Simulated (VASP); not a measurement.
## CaO (Lime): pressure against volume, fitted and tested on a withheld row

System: CaO (Lime), 1 Ca and 1 O in the cell, space group Fm-3m. From the study “A VASP study of CaO (Lime) (PBE + D3(BJ)): structure first, properties next”.

Method: PBE with D3(BJ); plane waves and PAW (Ca_sv, O) (VASP 6.6.1). Settings shared by all rows: PAW datasets (Ca_sv, O), PAW release PBE 64, 8×8×8 k-mesh, ENCUT 520 eV, ISMEAR 0, SIGMA 0.05 eV. Semilocal functionals usually underestimate gaps. No search among competing phases was made, and a listed structure need not be the one stable at ambient conditions. All values are for a static lattice at zero temperature.

Each row is one run; the cell is scaled evenly and the fractional positions agree within 0.0002.

The table, with one value held back:

```csv
volume (Å³/atom),pressure (GPa)
12.932,?
13.207,5.03
13.482,2.38
13.757,0.00
14.032,-2.13
14.307,-4.05
14.583,-5.77
```

What pressure should the row at volume = 12.932 Å³/atom hold? Fit a suitable law to the other rows.

**Law.** The bulk modulus is B = −dP/d ln V, and it changes with volume, so the pressure is fitted as a parabola in u = ln(V/13.757). In symbols, P = c0 + c1 u + c2 u², with pressure in GPa.

**Fit.** Least squares on 6 rows gives c0 = 0.0056508, c1 = -113.105 and c2 = 242.538.

```csv
volume (Å³/atom),u,computed,fit,computed − fit
13.207,-0.040801,5.03,5.024,0.006
13.482,-0.020192,2.38,2.388,-0.008
13.757,0,0.00,0.006,-0.006
14.032,0.019793,-2.13,-2.138,0.008
14.307,0.039201,-4.05,-4.055,0.005
14.583,0.058309,-5.77,-5.765,-0.005
```

At V = 13.757, where u = 0, the slope gives B = −dP/d ln V = 113 GPa. The fit crosses zero pressure at u = 5.0e-5, V = 13.76 Å³/atom.

**Prediction.** At volume = 12.932 Å³/atom, u = -0.061843, so the law predicts 7.928 GPa. The computed value is 7.98 GPa, 0.052 above the prediction (0.7 % of it). The row lies beyond the fitted rows, so this is an extrapolation. The miss is 7.9 times the rms residual of the fit, 0.007.

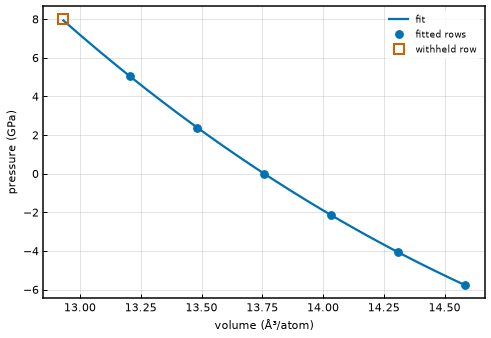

The rows, the fitted law and the withheld row.

Wall times in the study that this comes from, which may hold more runs than are used here (VASP, SCF, PBE+D3(BJ), CaO, 2 atoms, k-mesh 8×8×8, cutoff 520 eV): 4 runs, 5 s each, on 2 MPI ranks of Intel Xeon Platinum 8488C (Sapphire Rapids), shared host.

[Lines on the potential files, build, host, timing and source positions are cut from VASP's logs without a mark.]

[Logs are printed without paths, hosts, clocks, repeated set-up lines and the standing remarks that a program may print on its own settings, such as how far it seeks lower states.]

[Hosts, paths, dates, database ids (printed as entryN), source tags and the programs' standing remarks are cut or masked in the printed files.]

[A measured line is paired with the nearest computed mode of its activity, which favours agreement.]

[In band tables of VASP the shares of atoms and orbitals are scaled to a sum of 1 inside the atoms' spheres.]
